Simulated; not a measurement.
## Ti₆HO₁₂F: geometry relaxation (part 4 of 4)

Continued. System: Ti₆HO₁₂F (slab, 20 atoms in the cell). Method: DFT r2SCAN-D3(BJ), scalar-relativistic, plane waves, PAW, PAW set soft_1, no spin polarisation; cutoff 500 eV, 2×2×1 k-mesh, Gaussian smearing of 0.05 eV. The structure derives from an entry of the Crystallography Open Database. The input holds or restrains some coordinates. It belongs to a series of runs on one base structure; here: end point B relaxed.

Geometry of the input (Å; fractional positions):
```
5.4621  0.0000  0.0000
1.6013  5.2221  0.0000
0.0000  0.0000  18.7065
Ti 0.0000  0.0000  0.0535
Ti 0.3867  0.3867  0.1119
O  0.1667  0.1667  0.1247
O  0.0817  0.6916  0.1119
O  0.6066  0.6066  0.0991
O  0.6916  0.0817  0.1119
Ti 0.7733  0.7733  0.1703
Ti 0.1600  0.1600  0.2288
O  0.9400  0.9400  0.2416
O  0.8550  0.4649  0.2288
O  0.3799  0.3799  0.2159
O  0.4649  0.8550  0.2288
Ti 0.5466  0.5466  0.2872
Ti 0.9333  0.9333  0.3457
O  0.7133  0.7133  0.3585
O  0.6283  0.2382  0.3457
O  0.1532  0.1532  0.3328
O  0.2382  0.6283  0.3457
F  0.9049  0.1082  0.4542
H  1.3682  -0.1684  0.3500
```

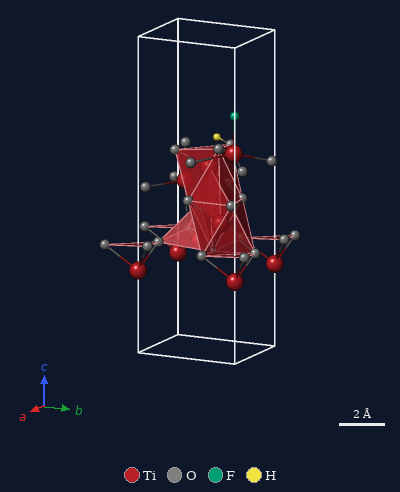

Fig. 1: The geometry at step 21 of the log (polyhedral view of the cell of the calculation, with the vacuum cut short, seen slightly off an axis; polyhedra are completed across the faces of the cell).

### Trajectory as extended XYZ, continued
```
20
Lattice="5.4621 0.0000 0.0000 1.6013 5.2221 0.0000 0.0000 0.0000 18.7065" Properties=species:S:1:pos:R:3:forces:R:3 step=16 energy=-22695.99808
Ti    0.0000    0.0000    1.0000   -0.8713  -0.6334   9.5054
Ti    2.7310    2.0191    2.0932    2.2636   1.6787   3.9948
O     1.1774    0.8705    2.3336   -2.2950  -1.6976  -4.8792
O     1.5536    3.6117    2.0932    0.1655   2.0999  -3.8668
O     4.2847    3.1678    1.8529   -1.2353  -0.9103  -0.8264
O     3.9085    0.4266    2.0932    2.0642  -0.4690  -3.8578
Ti    5.3223    3.9321    3.3351   -0.0102  -0.0051   0.0505
Ti    1.0486    0.7525    4.5276   -0.0275  -0.0161  -0.0426
O     6.6096    4.8713    4.4524    0.0420   0.0239  -0.0531
O     5.4019    2.3899    4.2918    0.0493  -0.0140  -0.0200
O     2.7028    1.9982    3.8387   -0.0401   0.0105  -0.0388
O     3.8796    4.4663    4.3005   -0.0247  -0.0124   0.0009
Ti    3.9171    2.8428    5.6409   -0.0248   0.0370   0.0757
Ti    6.4387    4.9524    6.7221    0.0338  -0.0090   0.1258
O     5.0609    3.6928    6.6733    0.0420   0.0352  -0.0016
O     3.8242    1.2193    6.3995    0.0228  -0.0342  -0.0176
O     1.0019    0.7600    6.2510    0.0003  -0.0344   0.0408
O     2.2557    3.3551    6.5070   -0.1400  -0.4615   0.5593
F     5.0650   -0.2281    8.4878   -0.0168   0.0318  -0.0503
H     5.9208   -2.5375    7.2001    0.0018   0.3793  -0.6965
20
Lattice="5.4621 0.0000 0.0000 1.6013 5.2221 0.0000 0.0000 0.0000 18.7065" Properties=species:S:1:pos:R:3:forces:R:3 step=17 energy=-22696.04757
Ti    0.0000    0.0000    1.0000   -0.8861  -0.6492   9.5393
Ti    2.7310    2.0191    2.0932    2.2589   1.6991   4.0021
O     1.1774    0.8705    2.3336   -2.3101  -1.7192  -4.8869
O     1.5536    3.6117    2.0932    0.1505   2.1333  -3.8985
O     4.2847    3.1678    1.8529   -1.2236  -0.9094  -0.8262
O     3.9085    0.4266    2.0932    2.0735  -0.4771  -3.8550
Ti    5.3223    3.9309    3.3394    0.0078  -0.0160   0.0548
Ti    1.0502    0.7503    4.5277   -0.0455  -0.0270  -0.0485
O     6.6134    4.8739    4.4459   -0.0096   0.0376  -0.0834
O     5.4091    2.3904    4.2974   -0.0003   0.0099  -0.0113
O     2.6948    2.0055    3.8370    0.0286  -0.0516  -0.0327
O     3.8768    4.4619    4.3018    0.0339   0.0000  -0.0038
Ti    3.9208    2.8462    5.6538   -0.0519   0.0562   0.1366
Ti    6.4464    4.9529    6.7360    0.0556  -0.0471   0.1768
O     5.0670    3.6979    6.6833    0.0002  -0.0087  -0.0331
O     3.8327    1.2168    6.3984   -0.0058   0.0347  -0.0745
O     1.0103    0.7499    6.2544    0.0358   0.0241   0.0515
O     2.2491    3.3509    6.5038   -0.2390  -0.7316   0.5373
F     5.0627   -0.2083    8.4991   -0.0185   0.0432  -0.0432
H     5.8107   -2.6271    7.0681    0.1444   0.5973  -0.6983
20
Lattice="5.4621 0.0000 0.0000 1.6013 5.2221 0.0000 0.0000 0.0000 18.7065" Properties=species:S:1:pos:R:3:forces:R:3 step=18 energy=-22696.09231
Ti    0.0000    0.0000    1.0000   -0.9368  -0.6779   9.6132
Ti    2.7310    2.0191    2.0932    2.2850   1.6933   4.0838
O     1.1774    0.8705    2.3336   -2.3051  -1.7065  -4.8456
O     1.5536    3.6117    2.0932    0.1337   2.1503  -3.9104
O     4.2847    3.1678    1.8529   -1.2120  -0.9144  -0.8337
O     3.9085    0.4266    2.0932    2.0978  -0.5066  -3.9003
Ti    5.3154    3.9255    3.3495    0.0427   0.0117  -0.0183
Ti    1.0418    0.7465    4.5318   -0.0167  -0.0346  -0.0780
O     6.6061    4.8831    4.4268   -0.0121   0.0456  -0.0376
O     5.4142    2.3921    4.3151   -0.0182   0.0141  -0.0330
O     2.7054    2.0054    3.8384   -0.0599  -0.1078  -0.1361
O     3.8701    4.4574    4.3055    0.0260   0.0326  -0.0231
Ti    3.9019    2.8413    5.6633   -0.0529   0.0464   0.0407
Ti    6.4346    4.9377    6.7476    0.0036  -0.0408  -0.0312
O     5.0365    3.6978    6.7004    0.0243   0.0678   0.0049
O     3.8312    1.2082    6.3932    0.0178  -0.0446  -0.0327
O     1.0072    0.7237    6.2621   -0.0023   0.0139   0.0666
O     2.1882    3.3117    6.4391   -0.1463  -0.4660   0.4572
F     5.0598   -0.2231    8.5006    0.0064   0.0468   0.1002
H     5.6902   -2.6903    6.9216    0.1234   0.3752  -0.4805
20
Lattice="5.4621 0.0000 0.0000 1.6013 5.2221 0.0000 0.0000 0.0000 18.7065" Properties=species:S:1:pos:R:3:forces:R:3 step=19 energy=-22696.12752
Ti    0.0000    0.0000    1.0000   -0.9448  -0.6772   9.6284
Ti    2.7310    2.0191    2.0932    2.2717   1.6502   3.9500
O     1.1774    0.8705    2.3336   -2.3883  -1.7493  -4.9098
O     1.5536    3.6117    2.0932    0.1369   2.1653  -3.9044
O     4.2847    3.1678    1.8529   -1.2214  -0.9098  -0.8664
O     3.9085    0.4266    2.0932    2.1361  -0.5132  -3.9746
Ti    5.3135    3.9300    3.3479   -0.0195   0.0022   0.0002
Ti    1.0301    0.7470    4.5280   -0.0235  -0.0765  -0.0972
O     6.5952    4.8973    4.4154    0.0788  -0.0304  -0.0143
O     5.4092    2.3987    4.3134    0.0485  -0.0374   0.0559
O     2.7003    1.9824    3.8303   -0.0095   0.1013   0.0726
O     3.8694    4.4659    4.3014   -0.0591  -0.0534   0.0379
Ti    3.8955    2.8496    5.6734   -0.0054   0.0239   0.1568
Ti    6.4376    4.9341    6.7662    0.0042  -0.0211   0.1386
O     5.0279    3.7102    6.7158   -0.0240  -0.0273  -0.1013
O     3.8421    1.2034    6.3822    0.0088   0.0767  -0.0748
O     1.0038    0.7199    6.2648    0.0749   0.0747   0.0152
O     2.1841    3.2989    6.4595   -0.3277  -0.5893   0.2116
F     5.0542   -0.1925    8.5206   -0.0149   0.0386  -0.0298
H     5.5969   -2.7535    6.7654    0.2767   0.5510  -0.2911
20
Lattice="5.4621 0.0000 0.0000 1.6013 5.2221 0.0000 0.0000 0.0000 18.7065" Properties=species:S:1:pos:R:3:forces:R:3 step=20 energy=-22696.12215 accepted=F
Ti    0.0000    0.0000    1.0000   -1.0058  -0.7259   9.7443
Ti    2.7310    2.0191    2.0932    2.1925   1.6030   3.9934
O     1.1774    0.8705    2.3336   -2.4642  -1.8178  -4.9065
O     1.5536    3.6117    2.0932    0.0950   2.2543  -3.9627
O     4.2847    3.1678    1.8529   -1.0771  -0.8104  -0.7718
O     3.9085    0.4266    2.0932    2.2014  -0.5764  -4.0048
Ti    5.3059    3.9225    3.3597    0.1159   0.0575  -0.0309
Ti    1.0373    0.7510    4.5317    0.0433  -0.0285  -0.4253
O     6.6231    4.9150    4.3887   -0.0374  -0.0423   0.0538
O     5.4359    2.4173    4.3497   -0.0636   0.0427   0.1488
O     2.6903    1.9829    3.8195    0.0784   0.0815   0.0927
O     3.8834    4.4630    4.3351   -0.0084  -0.0331   0.0641
Ti    3.9603    2.9227    5.7798   -0.1981  -0.1470  -0.4623
Ti    6.5218    5.0031    6.8502   -0.0556   0.0941  -0.1772
O     5.1001    3.7828    6.7763    0.0048   0.0081   0.1980
O     3.9184    1.2534    6.4214    0.0278  -0.0260   0.0559
O     1.0554    0.7509    6.2750    0.0331  -0.0221   0.1819
O     2.2089    3.3306    6.4951    0.0411   0.1866   0.0350
F     5.1455   -0.0962    8.5926   -0.0024   0.0313   0.1613
H     5.5431   -2.6945    6.6624    0.0796  -0.1296   0.0138
20
Lattice="5.4621 0.0000 0.0000 1.6013 5.2221 0.0000 0.0000 0.0000 18.7065" Properties=species:S:1:pos:R:3:forces:R:3 step=21 energy=-22696.14208
Ti    0.0000    0.0000    1.0000   -0.9882  -0.7066   9.6113
Ti    2.7310    2.0191    2.0932    2.2658   1.6731   4.0342
O     1.1774    0.8705    2.3336   -2.3685  -1.7535  -4.8827
O     1.5536    3.6117    2.0932    0.1275   2.1794  -3.9500
O     4.2847    3.1678    1.8529   -1.1849  -0.8973  -0.8396
O     3.9085    0.4266    2.0932    2.1313  -0.5195  -3.9467
Ti    5.3131    3.9219    3.3510    0.0320  -0.0917   0.0333
Ti    1.0323    0.7342    4.5124   -0.0260   0.0512   0.2368
O     6.6101    4.8884    4.4036   -0.0606  -0.0155  -0.0158
O     5.4183    2.3962    4.3276   -0.0045   0.0570  -0.0611
O     2.6931    1.9972    3.8314    0.0352  -0.0229  -0.0460
O     3.8688    4.4533    4.3090    0.0359   0.0291  -0.0437
Ti    3.9004    2.8649    5.6913   -0.0239   0.1005   0.0336
Ti    6.4513    4.9535    6.7900    0.0644  -0.0616   0.0189
O     5.0340    3.7259    6.7244    0.1047   0.0791  -0.0103
O     3.8550    1.2147    6.3755    0.0630  -0.1621   0.0322
O     1.0231    0.7253    6.2639   -0.0995  -0.0212  -0.1557
O     2.1837    3.2998    6.4687   -0.0989   0.0425   0.0330
F     5.0548   -0.1514    8.5430   -0.0120   0.0230  -0.0537
H     5.5700   -2.7455    6.6992    0.0073   0.0170  -0.0282
20
Lattice="5.4621 0.0000 0.0000 1.6013 5.2221 0.0000 0.0000 0.0000 18.7065" Properties=species:S:1:pos:R:3:forces:R:3 step=22 energy=-22696.13942 accepted=F
Ti    0.0000    0.0000    1.0000   -0.9955  -0.7067   9.6418
Ti    2.7310    2.0191    2.0932    2.2856   1.6760   4.0055
O     1.1774    0.8705    2.3336   -2.3813  -1.7558  -4.8852
O     1.5536    3.6117    2.0932    0.1215   2.1908  -3.9543
O     4.2847    3.1678    1.8529   -1.1822  -0.8996  -0.8539
O     3.9085    0.4266    2.0932    2.1505  -0.5280  -3.9624
Ti    5.3141    3.9215    3.3536    0.0200  -0.0264  -0.0494
Ti    1.0242    0.7460    4.5155    0.0225  -0.0468  -0.0274
O     6.6097    4.8879    4.4035    0.0053   0.0395   0.0125
O     5.4203    2.4001    4.3263   -0.0366   0.0299   0.0495
O     2.6957    1.9974    3.8293    0.0034   0.0033   0.0280
O     3.8676    4.4581    4.3035   -0.0168   0.0298   0.0209
Ti    3.8883    2.8944    5.7017    0.1401  -0.1335  -0.0085
Ti    6.4644    4.9645    6.7980   -0.1672   0.1124  -0.1360
O     5.0345    3.7564    6.7198   -0.0040  -0.0195   0.0057
O     3.8762    1.2319    6.3764    0.0420   0.0250  -0.0783
O     1.0306    0.7178    6.2610   -0.0176   0.0129   0.0325
O     2.1743    3.2994    6.4915   -0.0367   0.0101   0.0766
F     5.0155   -0.0776    8.5450    0.0782  -0.0577   0.1306
H     5.5785   -2.7549    6.7259   -0.0311   0.0445  -0.0470
20
Lattice="5.4621 0.0000 0.0000 1.6013 5.2221 0.0000 0.0000 0.0000 18.7065" Properties=species:S:1:pos:R:3:forces:R:3 step=23 energy=-22696.14543
Ti    0.0000    0.0000    1.0000   -0.9977  -0.7075   9.6291
Ti    2.7310    2.0191    2.0932    2.2788   1.6750   4.0425
O     1.1774    0.8705    2.3336   -2.3785  -1.7405  -4.8786
O     1.5536    3.6117    2.0932    0.1194   2.1943  -3.9516
O     4.2847    3.1678    1.8529   -1.1732  -0.8898  -0.8503
O     3.9085    0.4266    2.0932    2.1502  -0.5159  -3.9814
Ti    5.3130    3.9232    3.3509   -0.0148   0.0354  -0.0027
Ti    1.0258    0.7460    4.5133    0.0359  -0.0302   0.0048
O     6.6071    4.8978    4.3984    0.0011   0.0070  -0.0053
O     5.4191    2.4092    4.3327    0.0051  -0.0334   0.0076
O     2.6982    1.9991    3.8298   -0.0143  -0.0029  -0.0338
O     3.8706    4.4638    4.3095    0.0070   0.0003  -0.0102
Ti    3.9051    2.8894    5.7044   -0.0360   0.0464   0.0480
Ti    6.4634    4.9734    6.7971    0.0176  -0.0519   0.0686
O     5.0469    3.7514    6.7279   -0.0872  -0.0561  -0.0255
O     3.8722    1.2286    6.3749   -0.0578   0.0802  -0.0204
O     1.0199    0.7382    6.2585    0.0525   0.0183  -0.0143
O     2.1786    3.3189    6.4792    0.1164   0.0163  -0.0558
F     5.0629   -0.1139    8.5479   -0.0028   0.0094   0.0047
H     5.5532   -2.7256    6.6773   -0.0217  -0.0547   0.0243
20
Lattice="5.4621 0.0000 0.0000 1.6013 5.2221 0.0000 0.0000 0.0000 18.7065" Properties=species:S:1:pos:R:3:forces:R:3 step=24 energy=-22696.14522 accepted=F
Ti    0.0000    0.0000    1.0000   -0.9879  -0.6991   9.6426
Ti    2.7310    2.0191    2.0932    2.2758   1.6703   4.0241
O     1.1774    0.8705    2.3336   -2.3787  -1.7446  -4.8847
O     1.5536    3.6117    2.0932    0.1203   2.1928  -3.9499
O     4.2847    3.1678    1.8529   -1.1780  -0.8892  -0.8507
O     3.9085    0.4266    2.0932    2.1505  -0.5172  -3.9843
Ti    5.3137    3.9238    3.3511   -0.0125   0.0137   0.0198
Ti    1.0292    0.7444    4.5190    0.0013  -0.0076  -0.0660
O     6.6080    4.8988    4.3982   -0.0044  -0.0135   0.0108
O     5.4196    2.4080    4.3307    0.0064  -0.0228   0.0185
O     2.6985    1.9977    3.8295   -0.0112   0.0067  -0.0008
O     3.8710    4.4635    4.3107    0.0122  -0.0155  -0.0056
Ti    3.9002    2.8831    5.7025    0.0860  -0.0127  -0.0391
Ti    6.4584    4.9627    6.7982   -0.0186   0.0745  -0.0037
O     5.0404    3.7425    6.7299   -0.0019  -0.0087  -0.0042
O     3.8664    1.2208    6.3714   -0.0130   0.0529  -0.0024
O     1.0212    0.7394    6.2620   -0.0177  -0.0094   0.0349
O     2.1811    3.3207    6.4697    0.0115  -0.0080   0.0033
F     5.0567   -0.1236    8.5487    0.0021   0.0059   0.0003
H     5.5570   -2.7256    6.6654   -0.0420  -0.0684   0.0370
20
Lattice="5.4621 0.0000 0.0000 1.6013 5.2221 0.0000 0.0000 0.0000 18.7065" Properties=species:S:1:pos:R:3:forces:R:3 step=25 energy=-22696.14638
Ti    0.0000    0.0000    1.0000   -0.9956  -0.7054   9.6361
Ti    2.7310    2.0191    2.0932    2.2770   1.6738   4.0187
O     1.1774    0.8705    2.3336   -2.3837  -1.7472  -4.8847
O     1.5536    3.6117    2.0932    0.1187   2.1980  -3.9530
O     4.2847    3.1678    1.8529   -1.1710  -0.8876  -0.8496
O     3.9085    0.4266    2.0932    2.1529  -0.5200  -3.9807
Ti    5.3136    3.9234    3.3513    0.0111  -0.0004  -0.0056
Ti    1.0278    0.7445    4.5146    0.0045  -0.0006  -0.0089
O     6.6075    4.8980    4.3988    0.0013   0.0001   0.0031
O     5.4199    2.4076    4.3324   -0.0013  -0.0009   0.0015
O     2.6973    1.9987    3.8288   -0.0041   0.0021  -0.0063
O     3.8716    4.4637    4.3086   -0.0056  -0.0004   0.0005
Ti    3.9034    2.8911    5.7040   -0.0076  -0.0006   0.0014
Ti    6.4618    4.9726    6.8003   -0.0092   0.0052  -0.0092
O     5.0428    3.7512    6.7293    0.0044   0.0065   0.0099
O     3.8698    1.2311    6.3749    0.0038  -0.0175   0.0061
O     1.0227    0.7378    6.2594    0.0001  -0.0054   0.0163
O     2.1806    3.3181    6.4781    0.0046   0.0058  -0.0027
F     5.0610   -0.1106    8.5504   -0.0019   0.0017   0.0035
H     5.5575   -2.7283    6.6807    0.0015  -0.0072   0.0039
```

### Key numbers

| quantity | value |
| --- | --- |
| outcome | converged under the restraints of the input |
| electrons treated | 152 |
| free energy | −22696.1464 eV |
| Fermi energy | −0.151 eV |
| final volume | 533.58 Å³ |
| largest force (length of the vector) at the end, held atoms and coordinates included | 9.713 eV/Å |
| hardware | 4 threads of Arm Neoverse V1, 24 GiB of memory available, shared host |
| wall time | 8.5 min (CPU time 33 min) |
| peak memory | 2.1 GiB |

### Notes

Notes on the run: the dispersion correction has no parameters fitted for this combination and takes those fitted for r2SCAN with other terms. The k-point mesh may be coarse for a cell of this size, so the results may not be converged.
